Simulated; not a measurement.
# BAsH₂ (triplet): wB97M-V, B2PLYP over vertical spin and charge gaps, def2-QZVPP

How well do these functionals follow the top wave-function level for BAsH₂ (triplet) over vertical spin and charge gaps?

Computed with an electronic-structure code, Gaussian basis. Level: def2-QZVPP, all electrons in the functionals, frozen cores in the correlation of double hybrids and RPA.

The runs, in order: wB97M-V, B2PLYP, at charge 0, triplet; charge 0, singlet; charge 0, quintet; charge 1, doublet; charge 1, quartet.

10 further runs of the same task are left out: 10 set aside as unsound or not needed.

## Step 1: The geometry

The geometry is a PBE0/def2-TZVP stationary point (not a proven minimum). No spin-orbit coupling is included. The filled d shell of As may be among the frozen orbitals whatever the setting's name suggests; the logs give the count.

4 atoms, charge 0, spin multiplicity 3.

Atoms are counted from 1 here; the program's logs count them from 0.

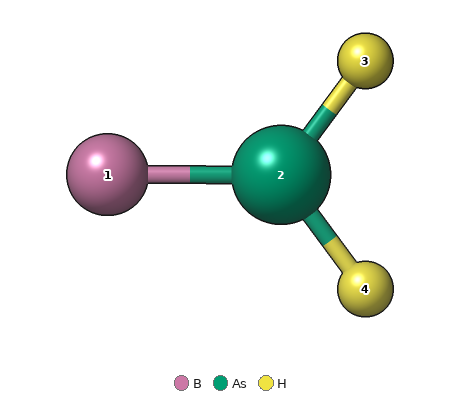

The structure; boron pink, arsenic teal, hydrogen yellow; atoms are numbered from 1 in the order of the file.

No dispersion term is added; wB97M-V holds VV10 nonlocal correlation.

The geometry shown and the zero of energy belong to the point charge 0, triplet. The yardstick, RCCSD(T), and other wave-function levels (R restricted, U unrestricted, valence and pair active spaces) come from earlier runs.

## Step 2: wB97M-V, charge 0, triplet

File in.yaml:

```yaml
crystal:
  periodic: [false, false, false]
  atoms:
    - {symbol: B, position_ang: [0.000000, 0.000000, 1.622559]}
    - {symbol: As, position_ang: [0.000000, 0.000000, -0.204743]}
    - {symbol: H, position_ang: [0.000000, 1.204953, -1.092243]}
    - {symbol: H, position_ang: [0.000000, -1.204953, -1.092243]}
basis:
  gaussian: {orbitals: "def2-QZVPP.json"}
magnetization: {spin_polarized: true, initial_magnetization: 2}
hamiltonian: {xc: {name: wB97M-V}}
output: {orbitals: {seedname: orbitals}}
```

Command:

```
$ dft run in.yaml --threads 1 --pin off --events-out ev --progress --plain --max-ram 2393MiB
```

The program printed:

```text
Functional definition: wB97M-V
  name "wB97M-V"
  cite "Mardirossian & Head-Gordon, J. Chem. Phys. 144, 214110 (2016) doi:10.1063/1.4952647"
  cite "Becke, J. Chem. Phys. 107, 8554 (1997) doi:10.1063/1.475007"
  cite "Vydrov & Van Voorhis, J. Chem. Phys. 133, 244103 (2010) doi:10.1063/1.3521275"
  # Of w^i u^j: cxij and so on, Table III.
  parameter omega = 0.3/bohr
  parameter cx = 0.15
  parameter cx01 = 1.007
  parameter cx10 = 0.259
  parameter css00 = 0.443
  parameter css04 = -1.437
  parameter css10 = -4.535
  parameter css20 = -3.390
  parameter css43 = 4.278
  parameter cos00 = 1.000
  parameter cos10 = 1.358
  parameter cos20 = 2.924
  parameter cos21 = -8.812
  parameter cos60 = -1.390
  parameter cos61 = 9.142
  parameter b = 6.0
  parameter c = 0.01
  gx(w, u) = 1 - cx + cx01*u + cx10*w
  gss(w, u) = css00 + css04*u^4 + css10*w + css20*w^2 + css43*w^4*u^3
  gos(w, u) = cos00 + cos10*w + (cos20 + cos21*u)*w^2 + (cos60 + cos61*u)*w^6
  exchange = spin_sum(e_x_unif_sr(omega)*gx(b97_w, b97_u_x)) + cx*exact_x_sr(omega) + exact_x_lr(omega)
  correlation = spin_sum(e_c_pw_mod_same_spin*gss(b97_w, b97_u_same))
      + integral(e_c_pw_mod_opposite_spin*gos(b97_w_opposite, b97_u_opposite)) + vv10(b, c)
844 factors; their error is unknown
194 factors; integrals over basis functions are off by at most 2.0e-5 eV
mean field evaluation 1: about -61541.2690 eV, gradient 9.9e0 eV
mean field evaluation 2: about -61541.9109 eV, gradient 6.4e0 eV
mean field evaluation 4: about -61542.1563 eV, gradient 1.1e0 eV
mean field evaluation 8: about -61542.1897 eV, gradient 1.4e-1 eV
mean field evaluation 16: about -61542.2721 eV, gradient 1.9e-4 eV
mean field -61542.27210296 eV, -2261.6367849334 hartree, gradient 3.5e-5 eV, S^2 2.031287; 0 other end points of the search recorded, 0 dependent functions left out
reference -61542.27214747 eV, -2261.6367865691 hartree; 21, 19 occupied and 185, 187 virtual orbitals, 844 factors
Total energy: -61542.27214747 eV, -2261.6367865691 hartree
```

It took 25 s on 1 thread of Arm Neoverse V1, shared host; peak memory 0.58 GiB.

From the report: ⟨S²⟩ of the determinant 2.031 (pure triplet: 2.00).

## Step 3: wB97M-V, charge 0, singlet

Changes to in.yaml since step 2:

```diff
@@ -9,3 +9,3 @@
   gaussian: {orbitals: "def2-QZVPP.json"}
-magnetization: {spin_polarized: true, initial_magnetization: 2}
+magnetization: {spin_polarized: true, initial_magnetization: 0}
 hamiltonian: {xc: {name: wB97M-V}}
```

Launched as before.

The program printed:

```text
Functional definition: wB97M-V
  name "wB97M-V"
  cite "Mardirossian & Head-Gordon, J. Chem. Phys. 144, 214110 (2016) doi:10.1063/1.4952647"
  cite "Becke, J. Chem. Phys. 107, 8554 (1997) doi:10.1063/1.475007"
  cite "Vydrov & Van Voorhis, J. Chem. Phys. 133, 244103 (2010) doi:10.1063/1.3521275"
  # Of w^i u^j: cxij and so on, Table III.
  parameter omega = 0.3/bohr
  parameter cx = 0.15
  parameter cx01 = 1.007
  parameter cx10 = 0.259
  parameter css00 = 0.443
  parameter css04 = -1.437
  parameter css10 = -4.535
  parameter css20 = -3.390
  parameter css43 = 4.278
  parameter cos00 = 1.000
  parameter cos10 = 1.358
  parameter cos20 = 2.924
  parameter cos21 = -8.812
  parameter cos60 = -1.390
  parameter cos61 = 9.142
  parameter b = 6.0
  parameter c = 0.01
  gx(w, u) = 1 - cx + cx01*u + cx10*w
  gss(w, u) = css00 + css04*u^4 + css10*w + css20*w^2 + css43*w^4*u^3
  gos(w, u) = cos00 + cos10*w + (cos20 + cos21*u)*w^2 + (cos60 + cos61*u)*w^6
  exchange = spin_sum(e_x_unif_sr(omega)*gx(b97_w, b97_u_x)) + cx*exact_x_sr(omega) + exact_x_lr(omega)
  correlation = spin_sum(e_c_pw_mod_same_spin*gss(b97_w, b97_u_same))
      + integral(e_c_pw_mod_opposite_spin*gos(b97_w_opposite, b97_u_opposite)) + vv10(b, c)
844 factors; their error is unknown
194 factors; integrals over basis functions are off by at most 2.0e-5 eV
mean field evaluation 1: about -61542.4651 eV, gradient 9.0e0 eV
mean field evaluation 2: about -61542.7804 eV, gradient 5.6e0 eV
mean field evaluation 4: about -61542.8794 eV, gradient 6.0e-1 eV
mean field evaluation 8: about -61542.9633 eV, gradient 1.6e-2 eV
mean field evaluation 16: about -61542.9633 eV, gradient 2.0e-5 eV
mean field -61542.96327959 eV, -2261.6621852061 hartree, gradient 2.0e-5 eV, S^2 0.000000; 1 other end points of the search recorded, 0 dependent functions left out
reference -61542.96332320 eV, -2261.6621868089 hartree; 20, 20 occupied and 186, 186 virtual orbitals, 844 factors
Total energy: -61542.96332320 eV, -2261.6621868089 hartree
```

Wall time 59 s (1 thread of Arm Neoverse V1, shared host); peak memory 0.79 GiB.

From the report: ⟨S²⟩ of the determinant 0.000 (pure singlet: 0.00).

From charge 0, triplet: -66.7 kJ/mol.

## Step 4: wB97M-V, charge 0, quintet

Changes to in.yaml since step 3:

```diff
@@ -9,3 +9,3 @@
   gaussian: {orbitals: "def2-QZVPP.json"}
-magnetization: {spin_polarized: true, initial_magnetization: 0}
+magnetization: {spin_polarized: true, initial_magnetization: 4}
 hamiltonian: {xc: {name: wB97M-V}}
```

The command is unchanged.

The program printed:

```text
Functional definition: wB97M-V
  name "wB97M-V"
  cite "Mardirossian & Head-Gordon, J. Chem. Phys. 144, 214110 (2016) doi:10.1063/1.4952647"
  cite "Becke, J. Chem. Phys. 107, 8554 (1997) doi:10.1063/1.475007"
  cite "Vydrov & Van Voorhis, J. Chem. Phys. 133, 244103 (2010) doi:10.1063/1.3521275"
  # Of w^i u^j: cxij and so on, Table III.
  parameter omega = 0.3/bohr
  parameter cx = 0.15
  parameter cx01 = 1.007
  parameter cx10 = 0.259
  parameter css00 = 0.443
  parameter css04 = -1.437
  parameter css10 = -4.535
  parameter css20 = -3.390
  parameter css43 = 4.278
  parameter cos00 = 1.000
  parameter cos10 = 1.358
  parameter cos20 = 2.924
  parameter cos21 = -8.812
  parameter cos60 = -1.390
  parameter cos61 = 9.142
  parameter b = 6.0
  parameter c = 0.01
  gx(w, u) = 1 - cx + cx01*u + cx10*w
  gss(w, u) = css00 + css04*u^4 + css10*w + css20*w^2 + css43*w^4*u^3
  gos(w, u) = cos00 + cos10*w + (cos20 + cos21*u)*w^2 + (cos60 + cos61*u)*w^6
  exchange = spin_sum(e_x_unif_sr(omega)*gx(b97_w, b97_u_x)) + cx*exact_x_sr(omega) + exact_x_lr(omega)
  correlation = spin_sum(e_c_pw_mod_same_spin*gss(b97_w, b97_u_same))
      + integral(e_c_pw_mod_opposite_spin*gos(b97_w_opposite, b97_u_opposite)) + vv10(b, c)
844 factors; their error is unknown
194 factors; integrals over basis functions are off by at most 2.0e-5 eV
mean field evaluation 1: about -61537.7369 eV, gradient 1.4e1 eV
mean field evaluation 2: about -61538.6611 eV, gradient 1.2e1 eV
mean field evaluation 4: about -61539.1491 eV, gradient 1.3e0 eV
mean field evaluation 8: about -61539.1838 eV, gradient 4.7e-2 eV
mean field evaluation 16: about -61539.2653 eV, gradient 5.8e-5 eV
mean field -61539.26526704 eV, -2261.5262857514 hartree, gradient 5.8e-5 eV, S^2 6.002383; 0 other end points of the search recorded, 0 dependent functions left out
reference -61539.26531012 eV, -2261.5262873348 hartree; 22, 18 occupied and 184, 188 virtual orbitals, 844 factors
Total energy: -61539.26531012 eV, -2261.5262873348 hartree
```

Wall time 22 s (1 thread of Arm Neoverse V1, shared host); peak memory 0.59 GiB.

From the report: ⟨S²⟩ of the determinant 6.002 (pure quintet: 6.00).

From charge 0, triplet: +290.1 kJ/mol.

## Step 5: wB97M-V, charge 1, doublet

Changes to in.yaml since step 4:

```diff
@@ -9,3 +9,4 @@
   gaussian: {orbitals: "def2-QZVPP.json"}
-magnetization: {spin_polarized: true, initial_magnetization: 4}
+total_charge: 1
+magnetization: {spin_polarized: true, initial_magnetization: 1}
 hamiltonian: {xc: {name: wB97M-V}}
```

Launched as before.

The program printed:

```text
Functional definition: wB97M-V
  name "wB97M-V"
  cite "Mardirossian & Head-Gordon, J. Chem. Phys. 144, 214110 (2016) doi:10.1063/1.4952647"
  cite "Becke, J. Chem. Phys. 107, 8554 (1997) doi:10.1063/1.475007"
  cite "Vydrov & Van Voorhis, J. Chem. Phys. 133, 244103 (2010) doi:10.1063/1.3521275"
  # Of w^i u^j: cxij and so on, Table III.
  parameter omega = 0.3/bohr
  parameter cx = 0.15
  parameter cx01 = 1.007
  parameter cx10 = 0.259
  parameter css00 = 0.443
  parameter css04 = -1.437
  parameter css10 = -4.535
  parameter css20 = -3.390
  parameter css43 = 4.278
  parameter cos00 = 1.000
  parameter cos10 = 1.358
  parameter cos20 = 2.924
  parameter cos21 = -8.812
  parameter cos60 = -1.390
  parameter cos61 = 9.142
  parameter b = 6.0
  parameter c = 0.01
  gx(w, u) = 1 - cx + cx01*u + cx10*w
  gss(w, u) = css00 + css04*u^4 + css10*w + css20*w^2 + css43*w^4*u^3
  gos(w, u) = cos00 + cos10*w + (cos20 + cos21*u)*w^2 + (cos60 + cos61*u)*w^6
  exchange = spin_sum(e_x_unif_sr(omega)*gx(b97_w, b97_u_x)) + cx*exact_x_sr(omega) + exact_x_lr(omega)
  correlation = spin_sum(e_c_pw_mod_same_spin*gss(b97_w, b97_u_same))
      + integral(e_c_pw_mod_opposite_spin*gos(b97_w_opposite, b97_u_opposite)) + vv10(b, c)
844 factors; their error is unknown
194 factors; integrals over basis functions are off by at most 2.0e-5 eV
mean field evaluation 1: about -61532.8765 eV, gradient 1.2e1 eV
mean field evaluation 2: about -61533.7268 eV, gradient 1.1e1 eV
mean field evaluation 4: about -61534.2832 eV, gradient 1.0e0 eV
mean field evaluation 8: about -61534.3231 eV, gradient 1.9e-1 eV
mean field evaluation 16: about -61534.4069 eV, gradient 1.8e-3 eV
mean field -61534.40692102 eV, -2261.3477448283 hartree, gradient 6.5e-5 eV, S^2 0.777664; 2 other end points of the search recorded, 0 dependent functions left out
reference -61534.40696649 eV, -2261.3477464996 hartree; 20, 19 occupied and 186, 187 virtual orbitals, 844 factors
Total energy: -61534.40696649 eV, -2261.3477464996 hartree
```

It took 30 s on 1 thread of Arm Neoverse V1, shared host; peak memory 0.58 GiB.

From the report: ⟨S²⟩ of the determinant 0.778 (pure doublet: 0.75).

From charge 0, triplet: +758.9 kJ/mol.

## Step 6: wB97M-V, charge 1, quartet

Changes to in.yaml since step 5:

```diff
@@ -10,3 +10,3 @@
 total_charge: 1
-magnetization: {spin_polarized: true, initial_magnetization: 1}
+magnetization: {spin_polarized: true, initial_magnetization: 3}
 hamiltonian: {xc: {name: wB97M-V}}
```

Launched as before.

The program printed:

```text
Functional definition: wB97M-V
  name "wB97M-V"
  cite "Mardirossian & Head-Gordon, J. Chem. Phys. 144, 214110 (2016) doi:10.1063/1.4952647"
  cite "Becke, J. Chem. Phys. 107, 8554 (1997) doi:10.1063/1.475007"
  cite "Vydrov & Van Voorhis, J. Chem. Phys. 133, 244103 (2010) doi:10.1063/1.3521275"
  # Of w^i u^j: cxij and so on, Table III.
  parameter omega = 0.3/bohr
  parameter cx = 0.15
  parameter cx01 = 1.007
  parameter cx10 = 0.259
  parameter css00 = 0.443
  parameter css04 = -1.437
  parameter css10 = -4.535
  parameter css20 = -3.390
  parameter css43 = 4.278
  parameter cos00 = 1.000
  parameter cos10 = 1.358
  parameter cos20 = 2.924
  parameter cos21 = -8.812
  parameter cos60 = -1.390
  parameter cos61 = 9.142
  parameter b = 6.0
  parameter c = 0.01
  gx(w, u) = 1 - cx + cx01*u + cx10*w
  gss(w, u) = css00 + css04*u^4 + css10*w + css20*w^2 + css43*w^4*u^3
  gos(w, u) = cos00 + cos10*w + (cos20 + cos21*u)*w^2 + (cos60 + cos61*u)*w^6
  exchange = spin_sum(e_x_unif_sr(omega)*gx(b97_w, b97_u_x)) + cx*exact_x_sr(omega) + exact_x_lr(omega)
  correlation = spin_sum(e_c_pw_mod_same_spin*gss(b97_w, b97_u_same))
      + integral(e_c_pw_mod_opposite_spin*gos(b97_w_opposite, b97_u_opposite)) + vv10(b, c)
844 factors; their error is unknown
194 factors; integrals over basis functions are off by at most 2.0e-5 eV
mean field evaluation 1: about -61532.2010 eV, gradient 1.0e1 eV
mean field evaluation 2: about -61532.9224 eV, gradient 4.1e0 eV
mean field evaluation 4: about -61533.0867 eV, gradient 1.0e0 eV
mean field evaluation 8: about -61533.1086 eV, gradient 3.7e-2 eV
mean field evaluation 16: about -61533.1897 eV, gradient 6.6e-5 eV
mean field -61533.18973633 eV, -2261.3030141159 hartree, gradient 6.6e-5 eV, S^2 3.751802; 1 other end points of the search recorded, 0 dependent functions left out
reference -61533.18978285 eV, -2261.3030158256 hartree; 21, 18 occupied and 185, 188 virtual orbitals, 844 factors
Total energy: -61533.18978285 eV, -2261.3030158256 hartree
```

Run time: 23 s. Hardware: 1 thread of Arm Neoverse V1, shared host; peak memory 0.58 GiB.

From the report: ⟨S²⟩ of the determinant 3.752 (pure quartet: 3.75).

From charge 0, triplet: +876.3 kJ/mol.

(Part 1 of 2 ends here.)
